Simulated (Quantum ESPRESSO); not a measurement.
# FeO2: parallel and opposed starts

Wanted: the moments of FeO2 and the energy of each order that was tried.

Method: PBE with U = 4.5 eV on Fe d (ortho-atomic projectors); plane waves with GBRV 1.5 PBE potentials, no spin-orbit coupling, in Quantum ESPRESSO 7.5.

**1. Starting point**

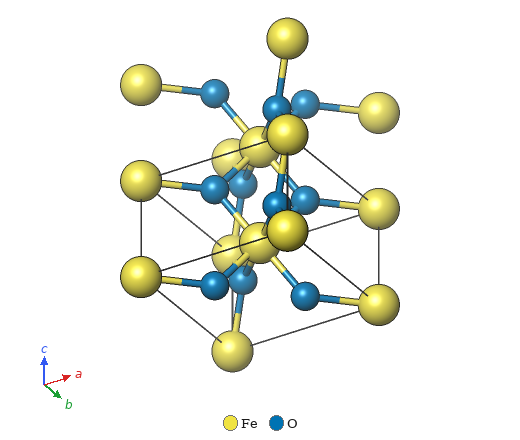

Start, viewed from a free direction; iron yellow, oxygen blue. 1×1×2 cells are drawn. Some periodic images of atoms are drawn too.

Structure file:

```
CELL_PARAMETERS angstrom
4.60941 0.00000 0.00000
0.00000 4.60941 0.00000
0.00000 0.00000 2.97711
ATOMIC_POSITIONS crystal
Fe 0.00000 0.00000 0.00000
Fe 0.50000 0.50000 0.50000
O 0.80946 0.19054 0.50000
O 0.30946 0.30946 0.00000
O 0.69054 0.69054 0.00000
O 0.19054 0.80946 0.50000
```

The cell comes from Materials Project 2023-11-01, a database of computed structures, and need not be the stable phase.

**2. Run 1, typed as ferro ++**

The signs are those of the starting moments on the seeded atoms, the atoms that are given a moment.

ASE passes magmoms on as starting_magnetization. pw.x reads values of 1 or more as Bohr magnetons; where all are smaller, it reads them as fractions of the valence charge.

pw.py reads:

```python
from ase import Atoms
from ase.calculators.espresso import Espresso, EspressoProfile

atoms = Atoms(['Fe', 'Fe', 'O', 'O', 'O', 'O'],
    cell=[[4.609413, 0.0, 0.0],
         [0.0, 4.609413, 0.0],
         [0.0, 0.0, 2.977108]],
    scaled_positions=[[0.0, 0.0, 0.0],
         [0.5, 0.5, 0.5],
         [0.809456, 0.190544, 0.5],
         [0.309456, 0.309456, 0.0],
         [0.690544, 0.690544, 0.0],
         [0.190544, 0.809456, 0.5]],
    pbc=True,
    magmoms=[4.0, 4.0, 0.0, 0.0, 0.0, 0.0])
input_data = {
    'control': {'calculation': 'scf', 'prefix': 'pwscf', 'outdir': './tmp', 'disk_io': 'nowf'},
    'system': {'ecutwfc': 40.0, 'ecutrho': 280.0, 'nbnd': 42, 'occupations': 'smearing', 'smearing': 'fd', 'degauss': 0.00734986, 'nspin': 2},
    'electrons': {'conv_thr': 1.2e-08, 'electron_maxstep': 150, 'mixing_beta': 0.3},
}
atoms.calc = Espresso(
    profile=EspressoProfile(command='mpirun -n 2 pw.x -nk 2', pseudo_dir='pseudo'),
    pseudopotentials={'O': 'o_pbe_v1.2.uspp.F.UPF', 'Fe': 'fe_pbe_v1.5.uspp.F.UPF'},
    input_data=input_data,
    kpts=(8, 8, 8),
    koffset=(0, 0, 0),
    additional_cards=['HUBBARD {ortho-atomic}', 'U Fe-3d 4.5000'])
energy = atoms.get_potential_energy(force_consistent=True)
print(f'free energy: {energy:.6f} eV')
print('site moments (muB):', atoms.get_magnetic_moments().round(3))
```

On the command line:

```
> OMP_NUM_THREADS=1 python3 pw.py > pw.log
```

What it wrote:

```text
AssertionError: ((2, 0), 75)
(pw.x finished, but the reader of ASE stopped at the Hubbard occupations in its output; the numbers below come from pw.x itself.)

--- espresso.pwo ---
Program PWSCF v.7.5 starts

Warning: card &CELL ignored
Warning: card &FCP ignored
Warning: card &RISM ignored

     Message from routine setup:
     using ibrav=0 with symmetry is DISCOURAGED, use correct ibrav instead

     K-points division:     npool     =       2
     Subspace diagonalization in iterative solution of the eigenvalue problem:

     G-vector sticks info
     --------------------
     sticks:   dense  smooth     PW     G-vecs:    dense   smooth      PW
     Sum        1693     973    293                33673    14627    2585

     Using Slab Decomposition

     bravais-lattice index     =            0
     lattice parameter (alat)  =       8.7105  a.u.
     unit-cell volume          =     426.8570 (a.u.)^3
     number of atoms/cell      =            6
     number of atomic types    =            2
     number of electrons       =        56.00
     number of Kohn-Sham states=           42
     kinetic-energy cutoff     =      40.0000  Ry
     charge density cutoff     =     280.0000  Ry
     scf convergence threshold =      1.2E-08
     mixing beta               =       0.3000
     number of iterations used =            8  plain     mixing
     Exchange-correlation= SLA  PW   PBE  PBE
                           (   1   4   3   4   0   0   0)
     Hubbard projectors: ortho-atomic
     Hubbard parameters of DFT+U (Dudarev formulation) in eV:
     U(Fe-3d) =  4.5000

     Internal variables: lda_plus_u =T, lda_plus_u_kind = 0

     Internal variables: orbital_resolved =F, hub_pot_fix =F, apply_U = F

     celldm(1)=   8.710528  celldm(2)=   0.000000  celldm(3)=   0.000000
     celldm(4)=   0.000000  celldm(5)=   0.000000  celldm(6)=   0.000000

     crystal axes: (cart. coord. in units of alat)
               a(1) = (   1.000000   0.000000   0.000000 )
               a(2) = (   0.000000   1.000000   0.000000 )
               a(3) = (   0.000000   0.000000   0.645876 )

     reciprocal axes: (cart. coord. in units 2 pi/alat)
               b(1) = (  1.000000  0.000000  0.000000 )
               b(2) = (  0.000000  1.000000  0.000000 )
               b(3) = (  0.000000  0.000000  1.548285 )

     PseudoPot. # 1 for Fe read from file:
     fe_pbe_v1.5.uspp.F.UPF
     Pseudo is Ultrasoft + core correction, Zval = 16.0
     Generated by new atomic code, or converted to UPF format
     Using radial grid of  861 points,  6 beta functions with:
                l(1) =   0
                l(2) =   0
                l(3) =   1
                l(4) =   1
                l(5) =   2
                l(6) =   2
     Q(r) pseudized with  8 coefficients,  rinner =    1.000   1.000   1.000
                                                       1.000   1.000

     PseudoPot. # 2 for O  read from file:
     o_pbe_v1.2.uspp.F.UPF
     Pseudo is Ultrasoft + core correction, Zval =  6.0
     Generated by new atomic code, or converted to UPF format
     Using radial grid of  737 points,  5 beta functions with:
                l(1) =   0
                l(2) =   0
                l(3) =   1
                l(4) =   1
                l(5) =   2
     Q(r) pseudized with  8 coefficients,  rinner =    0.900   0.900   0.900
                                                       0.900   0.900

     atomic species   valence    mass     pseudopotential
     Fe               16.00    55.84500     Fe( 1.00)
     O                 6.00    15.99900     O ( 1.00)

     Starting magnetic structure
     atomic species   magnetization
     Fe              0.250
     O               0.000

     16 Sym. Ops., with inversion, found ( 8 have fractional translation)

   Cartesian axes

     site n.     atom                  positions (alat units)
         1        Fe     tau(   1) = (   0.0000000   0.0000000   0.0000000  )
         2        Fe     tau(   2) = (   0.5000000   0.5000000   0.3229379  )
         3        O      tau(   3) = (   0.8094560   0.1905440   0.3229379  )
         4        O      tau(   4) = (   0.3094560   0.3094560   0.0000000  )
         5        O      tau(   5) = (   0.6905440   0.6905440   0.0000000  )
         6        O      tau(   6) = (   0.1905440   0.8094560   0.3229379  )

     number of k points=    75  Fermi-Dirac smearing, width (Ry)=  0.0073
                       cart. coord. in units 2pi/alat
        k(    1) = (   0.0000000   0.0000000   0.0000000), wk =   0.0019531
        k(    2) = (   0.0000000   0.0000000   0.1935357), wk =   0.0039062
        k(    3) = (   0.0000000   0.0000000   0.3870714), wk =   0.0039062
        k(    4) = (   0.0000000   0.0000000   0.5806070), wk =   0.0039062
        k(    5) = (   0.0000000   0.0000000  -0.7741427), wk =   0.0019531
        [... 70 further k-points ...]

     Dense  grid:    33673 G-vectors     FFT dimensions: (  48,  48,  30)

     Smooth grid:    14627 G-vectors     FFT dimensions: (  36,  36,  24)

     Check: negative core charge=   -0.000035
     Generating pointlists ...
     new r_m :   0.1735 (alat units)  1.5112 (a.u.) for type    1
     new r_m :   0.1735 (alat units)  1.5112 (a.u.) for type    2

     Initial potential from superposition of free atoms

     starting charge      54.0000, renormalised to      56.0000

     STARTING HUBBARD OCCUPATIONS:

     =================== HUBBARD OCCUPATIONS ===================
     ------------------------ ATOM    1 ------------------------
     Tr[ns(  1)] (up, down, total) =   5.00000  0.00000  5.00000
     Atomic magnetic moment for atom   1 =   5.00000
     [... lines left out ...]
     ------------------------ ATOM    2 ------------------------
     Tr[ns(  2)] (up, down, total) =   5.00000  0.00000  5.00000
     Atomic magnetic moment for atom   2 =   5.00000
     [... lines left out ...]
     Number of occupied Hubbard levels =   10.0000

     Atomic wfc used for Hubbard projectors are orthogonalized

     Starting wfcs are   42 randomized atomic wfcs

     Self-consistent Calculation

     iteration #  1     ecut=    40.00 Ry     beta= 0.30
     Davidson diagonalization with overlap
     ethr =  1.00E-02,  avg # of iterations =  5.1

     =================== HUBBARD OCCUPATIONS ===================
     ------------------------ ATOM    1 ------------------------
     Tr[ns(  1)] (up, down, total) =   4.43486  0.30942  4.74427
     Atomic magnetic moment for atom   1 =   4.12544
     [... lines left out ...]
     ------------------------ ATOM    2 ------------------------
     Tr[ns(  2)] (up, down, total) =   4.43486  0.30942  4.74427
     Atomic magnetic moment for atom   2 =   4.12544
     [... lines left out ...]
     Number of occupied Hubbard levels =    9.4885

     total energy              =    -628.62076891 Ry
     estimated scf accuracy    <       3.10698375 Ry

     total magnetization       =     8.00 Bohr mag/cell
     absolute magnetization    =     8.68 Bohr mag/cell

     iteration #  2     ecut=    40.00 Ry     beta= 0.30
     Davidson diagonalization with overlap
     ethr =  5.55E-03,  avg # of iterations =  1.8

     total energy              =    -629.02306350 Ry
     estimated scf accuracy    <       2.23210794 Ry

     total magnetization       =     7.02 Bohr mag/cell
     absolute magnetization    =     7.14 Bohr mag/cell

     iteration #  3     ecut=    40.00 Ry     beta= 0.30
     Davidson diagonalization with overlap
     ethr =  3.99E-03,  avg # of iterations =  1.3

     total energy              =    -629.37583969 Ry
     estimated scf accuracy    <       0.26318519 Ry

     total magnetization       =     8.00 Bohr mag/cell
     absolute magnetization    =     8.57 Bohr mag/cell

     [... further iterations left out ...]

     iteration #  9     ecut=    40.00 Ry     beta= 0.30
     Davidson diagonalization with overlap
     ethr =  1.01E-07,  avg # of iterations =  1.0

     total energy              =    -629.43603976 Ry
     estimated scf accuracy    <       0.00000854 Ry

     total magnetization       =     8.05 Bohr mag/cell
     absolute magnetization    =     8.49 Bohr mag/cell

     iteration # 10     ecut=    40.00 Ry     beta= 0.30
     Davidson diagonalization with overlap
     ethr =  1.53E-08,  avg # of iterations =  1.5

     total energy              =    -629.43604118 Ry
     estimated scf accuracy    <       0.00000029 Ry

     total magnetization       =     8.05 Bohr mag/cell
     absolute magnetization    =     8.49 Bohr mag/cell

     iteration # 11     ecut=    40.00 Ry     beta= 0.30
     Davidson diagonalization with overlap
     ethr =  5.18E-10,  avg # of iterations =  1.9

     total energy              =    -629.43604139 Ry
     estimated scf accuracy    <       0.00000003 Ry

     total magnetization       =     8.05 Bohr mag/cell
     absolute magnetization    =     8.49 Bohr mag/cell

     iteration # 12     ecut=    40.00 Ry     beta= 0.30
     Davidson diagonalization with overlap
     ethr =  4.74E-11,  avg # of iterations =  1.9

     Magnetic moment per site  (integrated on atomic sphere of radius R)
     atom   1 (R=0.173)  charge= 12.8112  magn=  3.6205
     atom   2 (R=0.173)  charge= 12.8112  magn=  3.6205
     atom   3 (R=0.173)  charge=  5.2958  magn=  0.0200
     atom   4 (R=0.173)  charge=  5.2958  magn=  0.0200
     atom   5 (R=0.173)  charge=  5.2958  magn=  0.0200
     atom   6 (R=0.173)  charge=  5.2958  magn=  0.0200

     End of self-consistent calculation

     =================== HUBBARD OCCUPATIONS ===================
     ------------------------ ATOM    1 ------------------------
     Tr[ns(  1)] (up, down, total) =   4.79518  0.86970  5.66487
     Atomic magnetic moment for atom   1 =   3.92548
     [... lines left out ...]
     ------------------------ ATOM    2 ------------------------
     Tr[ns(  2)] (up, down, total) =   4.79518  0.86970  5.66487
     Atomic magnetic moment for atom   2 =   3.92548
     [... lines left out ...]
     Number of occupied Hubbard levels =   11.3297

     Number of k-points >= 100: set verbosity='high' to print the bands.

     the Fermi energy is     8.3853 ev

!    total energy              =    -629.43604153 Ry
     estimated scf accuracy    <          6.4E-09 Ry
     smearing contrib. (-TS)   =      -0.00396767 Ry
     internal energy E=F+TS    =    -629.43207386 Ry

     The total energy is F=E-TS. E is the sum of the following terms:
     one-electron contribution =    -368.60873105 Ry
     hartree contribution      =     208.05710894 Ry
     xc contribution           =     -87.21703776 Ry
     ewald contribution        =    -381.94862358 Ry
     Hubbard energy            =       0.28520960 Ry

     total magnetization       =     8.05 Bohr mag/cell
     absolute magnetization    =     8.49 Bohr mag/cell

     convergence has been achieved in  12 iterations

=------------------------------------------------------------------------------=
   JOB DONE.
=------------------------------------------------------------------------------=
```

Run time: 1.8 min. Hardware: 2 MPI ranks of Arm Neoverse V1, shared host; peak memory 0.56 GiB.

Spin moment in the atom's sphere by atom:

```csv
atom,spin moment in the atom's sphere (μB)
Fe1,3.62
Fe2,3.62
O3,0.02
O4,0.02
O5,0.02
O6,0.02
```

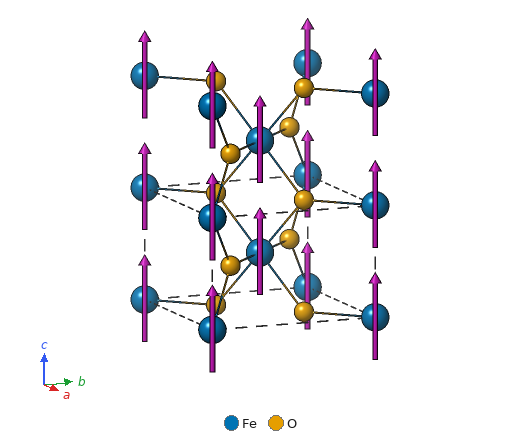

Spin moment in the atom's sphere as arrows, the longest 3.62 μB. Up and down stand for the sign. Arrows give size and sign along the axis of quantisation, drawn up and down the page. 1×1×2 cells are drawn. Some periodic images of atoms are drawn too.

Numbers from this step:

- smearing term TS: 0.05398 eV
- magnetization: 8.049 μB
- absolute magnetization: 8.494 μB
- final state: ferromagnetic

(Continued in part 2 of 2.)

[Logs and program files are shortened in this print: banners, set-up blocks, solver, clock and traceback lines can be left out without a mark of their own.]

[Logs are printed without paths, hosts, clocks, repeated set-up lines and the standing remarks that a program may print on its own settings, such as how far it seeks lower states.]

[Hosts, paths, dates, database ids (printed as entryN), source tags and the programs' standing remarks are cut or masked in the printed files.]

[Where a cell is said to come from a database of computed structures, the database is the Materials Project.]
